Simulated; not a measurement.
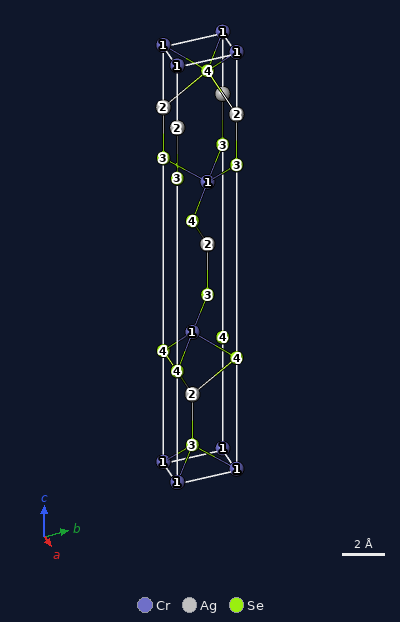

The structure as given in the input (ball-and-stick view of the cell 3 times as large as that of the calculation, set on its symmetry axes, seen slightly off an axis; atoms are numbered from 1 in the order of the input). An atom can appear more than once, as a periodic image. Near neighbours in the periodic cell (some may lie outside the picture): Cr has 6 Se at 2.51 to 2.56 Å; Ag has 4 Se at 2.52 to 2.75 Å; Se has 1 Ag at 2.52 Å and 3 Cr at 2.51 Å; Se has 3 Ag at 2.75 Å and 3 Cr at 2.56 Å.

# Single-point calculation of CrAgSe$_{2}$

CrAgSe$_{2}$ (R3m, 4 atoms in the cell), computed with DFT PBEsol, scalar-relativistic, plane waves, PAW, spin-polarised.

The structure derives from an entry of the Crystallography Open Database. It belongs to a series of runs on one base structure; here: small parallel starting moments. Figures and captions count atoms from 1; the log counts them from 0 in places.

### What the program printed
```
basis.fft_grid_basis auto: the FFT boxes are laid along the combinations [[1, 0, -1], [0, 1, -1], [0, 0, 1]] of the cell's own vectors, 3.726, 3.726 and 7.239 Å long. The dense box has 25×25×50 points. Along the cell's own vectors, as sized, it would have 50×50×50, 4.00 times as many. Of the 6 symmetry operations that the crystal satisfies within crystal.symmetry.tolerance (time reversal apart; of a slab, those that keep its plane) the dense box along the cell's own vectors carries 6, and the one as laid loses 4 of those. basis.fft_grid_basis: typed keeps the cell's own vectors: state it where this run's energies or levels are differenced outside the engine with another run's, or held beside a run that keeps those vectors.
Engine: dft, x86_64-unknown-linux-gnu
Pseudopotentials: kind: paw
Pseudopotential: Cr, paw, valence charge 14, recommended cutoff 420 eV (normal), Cr.paw
Pseudopotential: Ag, paw, valence charge 19, recommended cutoff 420 eV (normal), Ag.paw
Pseudopotential: Se, paw, valence charge 16, recommended cutoff 420 eV (normal), Se.paw
Functional definition: PBEsol
  exchange = pbesol_x
  correlation = pbesol_c
Crystal: 4 atoms, lattice volume = 83.086 Å³
Basis set: ecut = 420 eV, 1637 PW (Γ), FFT grids on a1−a3, a2−a3, a3, exchange–correlation on 50×50×100 points (8 copies of the dense FFT grid, shifted against one another)
Bands: 40, of which v1, the nominal top of the filled ones, is band 33 counted from 1 (32 counted from 0)
Symmetry: 6 space group operations
Space group: R3m (ITA 160), of the structure as read, at distance tolerance 4.4e-5 Å
Magnetic group: BNS 160.65 (UNI 1295), of the structure as read, at distance tolerance 4.4e-5 Å
k-points: 116 of 1000 (time reversal used)
Non-local potential: Cr, projectors of the file, l = 0: 3, l = 1: 2, l = 2: 3, l = 3: 1
Non-local potential: Ag, projectors of the file, l = 0: 3, l = 1: 2, l = 2: 2, l = 3: 1
Non-local potential: Se, projectors of the file, l = 0: 2, l = 1: 2, l = 2: 3, l = 3: 1
PAW form: soft (Blöchl's): semilocal exchange-correlation on the pseudo side does not see the compensation charge
PAW frozen core: Cr, regenerated for the run's functional, and the local potential with it (the file was generated under x = pbe(κ = 0.804, μ = 0.2195149727645171), c = pbe(β = 0.06672455060314922))
PAW frozen core: Ag, regenerated for the run's functional, and the local potential with it (the file was generated under x = pbe(κ = 0.804, μ = 0.2195149727645171), c = pbe(β = 0.06672455060314922))
PAW frozen core: Se, regenerated for the run's functional, and the local potential with it (the file was generated under x = pbe(κ = 0.804, μ = 0.2195149727645171), c = pbe(β = 0.06672455060314922))
PAW one-centre angular grid: Cr, 590 points (default); XC on 64 Gauss nodes
PAW one-centre angular grid: Ag, 590 points (default); XC on 64 Gauss nodes
PAW one-centre angular grid: Se, 590 points (default); XC on 64 Gauss nodes
Initial density: superposition of atomic densities (chi_scale 0.1, normalization cell, long waves kept (reshape's long-wave potential 0.10 eV rms))
Starting moments: Σ|m| = 0.5 μB on 1 of 4 sites
Initial wavefunctions: pseudopotential atomic-orbital guess
Functional: x = pbesol(κ = 0.804, μ = 0.12345679012345678), c = pbesol(β = 0.046)
SCF iter   1: F=—  HF=-21722.888380 eV  |F-HF|=—  |Δ(HF+E_count)|=         —  Δρ=1.06e-1 (↑1.06e-1 ↓7.53e-2)  dr2=5.76e0  dr2_m=5.95e0  M=2.993 μB ∫|m|=3.127 μB  β_m=0.30  ethr=3.10e-3  ⟨swp⟩=5.3  Hψ=30984  notcnv=0  defer=52
Mixer restart at iter 1: flushing history
preconditioner: auto → Kerker (q_TF=auto, 2.619 Å⁻¹)  [metal: Δε(μ)=0.046 eV  Ē_g=7.922 eV  σ=0.050 eV  W_gap=0.48  n_scr=28 (ndim 8)  ℏωp=21.9 eV  f_vac=0.054  D(μ)=0.39/eV (n_scr^D=2)]
spin=Collinear: Kerker preconditioning applied to the charge; magnetization (m = ρ↑ − ρ↓) channel mixes plain (no charge-response kernel on spin).
SCF iter   2: F=—  HF=-21721.976098 eV  |F-HF|=—  |Δ(HF+E_count)|=   9.12e-1  Δρ=6.79e-2 (↑6.79e-2 ↓5.75e-2)  dr2=2.79e0  dr2_m=2.84e0  M=3.000 μB ∫|m|=3.168 μB  β_m=0.61  ethr=3.10e-3  ⟨swp⟩=2.0  Hψ=12309  notcnv=0  defer=560
preconditioner: auto → Resta (q_TF=auto, 2.619 Å⁻¹)  ε∞=8.4  [insulator: Δε(μ)=0.212 eV  Ē_g=8.078 eV  σ=0.050 eV  W_gap=1.00  n_scr=28 (ndim 8)  ℏωp=21.9 eV  f_vac=0.051  D(μ)=0.00/eV (n_scr^D=0)  ε∞_Penn≈8.4]
spin=Collinear: Resta preconditioning applied to the charge; magnetization (m = ρ↑ − ρ↓) channel mixes plain (no charge-response kernel on spin).
SCF iter   3: F=—  HF=-21721.120280 eV  |F-HF|=—  |Δ(HF+E_count)|=   8.56e-1  Δρ=1.63e-2 (↑1.63e-2 ↓6.89e-3)  dr2=4.17e-1  dr2_m=8.60e-2  M=3.000 μB ∫|m|=3.387 μB  β_m=0.59  ethr=3.10e-3  ⟨swp⟩=2.0  Hψ=13125  notcnv=0  defer=556
SCF iter   4: F=—  HF=-21721.017614 eV  |F-HF|=—  |Δ(HF+E_count)|=   1.03e-1  Δρ=5.58e-3 (↑5.58e-3 ↓2.59e-3)  dr2=6.12e-2  dr2_m=4.40e-3  M=3.000 μB ∫|m|=3.388 μB  β_m=0.80  ethr=6.42e-4  ⟨swp⟩=2.3  Hψ=12983  notcnv=0  defer=477
SCF iter   5: F=—  HF=-21721.036470 eV  |F-HF|=—  |Δ(HF+E_count)|=         —  Δρ=1.97e-3 (↑1.72e-3 ↓1.97e-3)  dr2=1.21e-2  dr2_m=1.68e-4  M=3.000 μB ∫|m|=3.408 μB  β_m=0.80  ethr=9.41e-5  ⟨swp⟩=2.0  Hψ=14408  notcnv=0  defer=474
Mixer restart at iter 5: flushing history
SCF iter   6: F=—  HF=-21721.035462 eV  |F-HF|=—  |Δ(HF+E_count)|=   1.01e-3  Δρ=1.41e-3 (↑1.41e-3 ↓9.35e-4)  dr2=3.59e-3  dr2_m=1.91e-4  M=3.000 μB ∫|m|=3.416 μB  β_m=0.70  ethr=1.86e-5  ⟨swp⟩=2.0  Hψ=18092  notcnv=0  defer=474
SCF iter   7: F=—  HF=-21721.035103 eV  |F-HF|=—  |Δ(HF+E_count)|=   3.59e-4  Δρ=2.86e-4 (↑2.61e-4 ↓2.86e-4)  dr2=4.68e-4  dr2_m=4.41e-6  M=3.000 μB ∫|m|=3.413 μB  β_m=0.82  ethr=5.53e-6  ⟨swp⟩=2.0  Hψ=18411  notcnv=0  defer=474
SCF iter   8: F=—  HF=-21721.035291 eV  |F-HF|=—  |Δ(HF+E_count)|=   1.87e-4  Δρ=3.83e-4 (↑3.83e-4 ↓1.53e-4)  dr2=3.08e-4  dr2_m=1.41e-5  M=3.000 μB ∫|m|=3.416 μB  β_m=0.76  ethr=7.20e-7  ⟨swp⟩=2.0  Hψ=12318  notcnv=0  defer=474
SCF iter   9: F=—  HF=-21721.035298 eV  |F-HF|=—  |Δ(HF+E_count)|=   7.30e-6  Δρ=1.20e-4 (↑1.20e-4 ↓7.75e-5)  dr2=2.34e-5  dr2_m=2.59e-6  M=3.000 μB ∫|m|=3.414 μB  β_m=0.80  ethr=4.74e-7  ⟨swp⟩=2.0  Hψ=13316  notcnv=0  defer=474
SCF iter  10: F=—  HF=-21721.035298 eV  |F-HF|=—  |Δ(HF+E_count)|=   1.57e-7  Δρ=9.07e-5 (↑9.07e-5 ↓3.37e-5)  dr2=1.23e-5  dr2_m=7.30e-7  M=3.000 μB ∫|m|=3.414 μB  β_m=0.90  ethr=3.60e-8  ⟨swp⟩=2.0  Hψ=12178  notcnv=0  defer=474
SCF iter  11: F=—  HF=-21721.035302 eV  |F-HF|=—  |Δ(HF+E_count)|=   4.17e-6  Δρ=1.44e-5 (↑1.44e-5 ↓9.26e-6)  dr2=5.88e-7  dr2_m=1.02e-8  M=3.000 μB ∫|m|=3.414 μB  β_m=0.79  ethr=1.89e-8  ⟨swp⟩=2.0  Hψ=13307  notcnv=0  defer=474
SCF iter  12: F=—  HF=-21721.035302 eV  |F-HF|=—  |Δ(HF+E_count)|=   1.06e-7  Δρ=4.15e-6 (↑4.15e-6 ↓3.61e-6)  dr2=6.14e-8  dr2_m=4.73e-10  M=3.000 μB ∫|m|=3.414 μB  β_m=0.90  ethr=9.05e-10  ⟨swp⟩=2.0  Hψ=15660  notcnv=0  defer=474
SCF iter  13: F=-21721.035302 eV  HF=-21721.035302 eV  |F-HF|=6.03e-9  |Δ(HF+E_count)|=   4.79e-8  Δρ=1.69e-6 (↑1.69e-6 ↓1.30e-6)  dr2=1.21e-8  dr2_m=5.54e-11  M=3.000 μB ∫|m|=3.414 μB  ethr=9.44e-11  ⟨swp⟩=8.1  Hψ=36331  notcnv=0
SCF 1 converged in 13 iterations: F = -21721.035302 eV  dr2 = 1.21e-8
  greatest PAW one-centre occupation: 1.001 electrons in one spin orbital (limit 2), on the Ag atom at site 1 (counted from 0), in its partial waves of l = 0
```

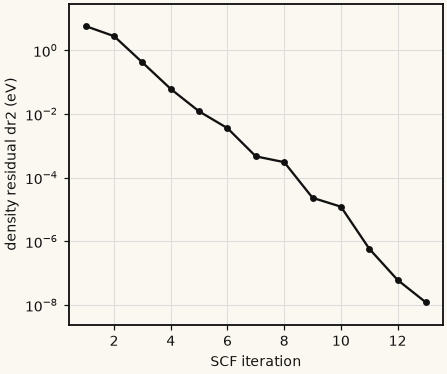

Convergence of the self-consistent field: density residual dr2 against the SCF iteration. The residual falls at every step.

```
SCF converged after 13 iterations
Magnetization: 3.0000 μB (34.0000 up, 31.0000 down)
Absolute magnetization: 3.4077 μB (∫|ρ↑−ρ↓|, with the PAW one-centre terms)
Spin contamination: 0.0944 ħ² per cell (⟨S²⟩ above its minimum at these occupations)
Per-site moments (μB) at R_I (Å): [(2.796948344351583, 1.0346634981395706), (-0.0007163999849095385, 1.0413105852624327), (-0.08527203965991012, 1.0346634981395706), (-0.04697552686366698, 1.0558582428508116)]
Free energy (F): -21721.035302 eV
Harris-Foulkes:  -21721.035302 eV  (|F-HF|=6.03e-9)
Internal energy: -21721.035302 eV  (E = F + TS)
E sigma→0 (E₀):  -21721.035302 eV
Entropy (-TS):   -0.000000 eV (-0.000 meV/atom)
Fermi energy:    10.921337 eV
--- Per-component energies (eV) ---
  E_band       = -1293.537921
  E_kinetic    = 1106.953687
  E_local      = -9285.614866  (includes V_loc(G=0)·N_el)
  E_nonlocal   = -1016.491764
  E_hartree    = 4363.989352
  E_xc         = -526.889373
  E_vxc        = -605.389748  (∫ρ·V_xc dr)
  E_paw        = -8742.233220  (= ΣΔE_a)
  E_vpaw       = -220.967420  (= ΣTr[D̂ρ^β])
  E_aug_tail   = -0.000548  (compensation charges beyond the density's cutoff)
  E_ewald      = -7623.248210
  E_core_change = 2.499639  (= ΣΔE_core)
  E_smearing   = -0.000000  (= −TS)
  E_closure    = -0.000000  (closes the sum)
  Σ components = -21721.035302   (vs F -21721.035302, Δ=0.00e0)
--- Forces (eV/Å), atoms counted from 1 ---
  atom   1  Cr     0.00000000     0.00000000    -0.00135633
  atom   2  Ag     0.00000000     0.00000000    -0.00299309
  atom   3  Se     0.00000000    -0.00000000     0.00357589
  atom   4  Se     0.00000000    -0.00000000     0.00080421
  max |Σ_I F_I| component: 3.07e-5 eV/Å
--- Stress (GPa, compression-positive) ---
       -1.868217       0.000000       0.000000
        0.000000      -1.868217       0.000000
        0.000000       0.000000      -1.875670
  P = ⅓ Tr σ = -1.8707 GPa (-18.707 kbar)
--- Band table (eV; the first three rows and the last of 232) ---
  k-point 0 ↑: bands = ["-80.5131", "-61.7246", "-44.0946", "-44.0150", "-44.0150", "-36.9434", "-36.9434", "-36.9407", "-36.9340", "-36.9340", "-36.7454", "-36.7365", "-36.7365", "-36.7066", "-36.7066", "-33.2085", "-33.1917", "-33.1917", "-3.4721", "-2.0676", "4.7095", "6.1540", "6.4931", "6.4931", "6.9461", "6.9461", "7.5017", "7.5017", "9.3541", "9.3541", "9.5811", "9.9548", "10.7484", "10.7484", "12.2731", "12.8663", "12.8663", "15.5569", "17.7918", "18.0851"]
  k-point 1 ↑: bands = ["-80.5131", "-61.7245", "-44.0946", "-44.0155", "-44.0152", "-36.9434", "-36.9434", "-36.9407", "-36.9340", "-36.9339", "-36.7454", "-36.7365", "-36.7365", "-36.7066", "-36.7065", "-33.2082", "-33.1933", "-33.1921", "-3.3828", "-2.0409", "4.8199", "6.1712", "6.4321", "6.4870", "6.8817", "6.9602", "7.3205", "7.5527", "9.1389", "9.2352", "9.5334", "10.1164", "10.3537", "10.7668", "12.2282", "12.7553", "12.9902", "16.1194", "17.6199", "18.2323"]
  k-point 2 ↑: bands = ["-80.5131", "-61.7243", "-44.0945", "-44.0166", "-44.0155", "-36.9435", "-36.9434", "-36.9405", "-36.9340", "-36.9337", "-36.7452", "-36.7366", "-36.7365", "-36.7065", "-36.7062", "-33.2074", "-33.1973", "-33.1929", "-3.1313", "-1.9728", "5.1068", "6.0904", "6.2611", "6.4518", "6.7093", "7.0297", "7.1166", "7.6694", "8.3724", "9.0147", "9.4486", "9.9997", "10.4886", "10.6817", "11.5106", "12.5701", "13.8381", "16.3267", "17.3554", "18.2711"]
  k-point 115 ↓: bands = ["-80.5168", "-58.7544", "-44.0921", "-44.0214", "-44.0214", "-36.9515", "-36.9515", "-36.9491", "-36.9446", "-36.9446", "-36.7602", "-36.7523", "-36.7523", "-36.7275", "-36.7275", "-30.3018", "-30.2536", "-30.2536", "-3.3282", "-2.3027", "5.3293", "6.4703", "6.4703", "6.9548", "6.9548", "7.1255", "7.4081", "8.5336", "8.5336", "10.3640", "10.3640", "12.0171", "12.0171", "12.6811", "14.2917", "14.2917", "14.7746", "15.3046", "16.3939", "18.8403"]
--- Löwdin populations: 4 sites ---
  site symbol       q [e]    m [muB]
     0     Cr     13.3795     3.1479
     1     Ag     18.4952     0.0158
     2     Se     16.3774    -0.1408
     3     Se     16.5067    -0.0629
  spilling = 0.003711 (of n_electrons = 65.000000)
```

### File populations.tsv
```
# site	symbol	l	j	q_up	q_dn
# orbitals = lowdin
# n_electrons = 65.000000
# spilling = 0.003711
0	Cr	0_3S	-	0.997166	0.997435
0	Cr	0_4S	-	0.289164	0.234588
0	Cr	1_3P	-	2.998111	2.998176
0	Cr	2_3D	-	3.979248	0.885596
1	Ag	0_4S	-	0.997296	0.997250
1	Ag	0_5S	-	0.327934	0.307509
1	Ag	1_4P	-	2.998742	2.998857
1	Ag	2_4D	-	4.931546	4.936065
2	Se	0_4S	-	0.895136	0.893172
2	Se	1_4P	-	2.223221	2.366051
2	Se	2_3D	-	4.999946	4.999911
3	Se	0_4S	-	0.908566	0.900894
3	Se	1_4P	-	2.313388	2.383949
3	Se	2_3D	-	4.999941	4.999915
```

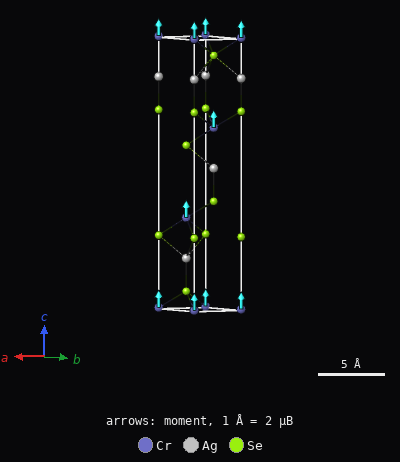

Magnetic moments of the sites as teal arrows (ball-and-stick view of the cell 3 times as large as that of the calculation, set on its symmetry axes, seen at an oblique angle); small moments hardly show. The run is collinear, so the axis drawn is arbitrary. Site moments: Cr1 (2.80 μB); Se3 (−0.09 μB). They are counted near the atoms and needn't add up to the moment of the cell. Atoms are counted from 1 in the order of the input.

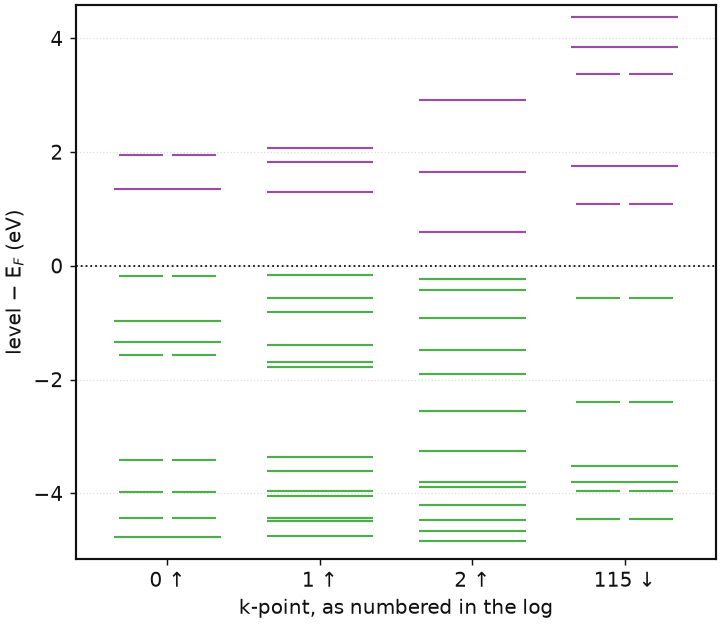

Kohn–Sham levels near the Fermi level (dotted) at the few k-points that the log prints; levels within 0.02 eV of each other stand side by side. Among these points the highest filled and lowest empty levels are 0.74 eV apart; the gap on the full mesh, 0.31 eV, has an edge at a point that isn't printed.

This output came from the following input.

### The input
```yaml
crystal:
  lattice:
    - [1.8627656527, 1.075468251, 6.9122548194]
    - [-1.8627656527, 1.075468251, 6.9122548194]
    - [0.0, -2.1509365021, 6.9122548194]
  atoms:
    - { symbol: Cr, position: [-0.0042660033, -0.0042660033, -0.0042660033], spin: 0.5 }
    - { symbol: Ag, position: [0.1451087529, 0.1451087529, 0.1451087529] }
    - { symbol: Se, position: [0.266843718, 0.266843718, 0.266843718] }
    - { symbol: Se, position: [0.7293135324, 0.7293135324, 0.7293135324] }
basis:
  ecutwfc: 420
  ecutrho_ratio: 4
kpoints:
  mp_grid: { grid: [10, 10, 10] }
hamiltonian:
  xc: pbesol
scf:
  occupations: { method: gaussian, width: 0.05 }
output:
  forces: true
  stress: true
  eigenvalues: true
  populations: true
magnetization:
  spin_polarized: true
```

Launch command:
```bash
dft run input.yaml --threads 4 --pin off --max-ram 9216MiB --backend cpu --events-out ev --progress --plain --runs-dir out
```

### Key numbers

| quantity | value |
| --- | --- |
| outcome | converged |
| space group (tolerance 0.01 Å) | R3m (160) |
| electrons treated | 65 |
| free energy | −21721.0353 eV |
| Fermi energy | 10.921 eV |
| gap on the k-point mesh | 0.31 eV |
| net moment of the cell | 3.00 μB |
| integrated absolute moment | 3.41 μB |
| pressure | −1.87 GPa |
| largest force (length of the vector) | 0.004 eV/Å |
| hardware | 4 threads of Intel Xeon @ 2.50GHz (Skylake/Cascade Lake), 32 GiB of memory available, shared host |
| wall time | 26 s (CPU time 99 s) |
| peak memory | 0.89 GiB |

Semilocal DFT without U tends to delocalise the d electrons of such compounds and to underestimate the gap.
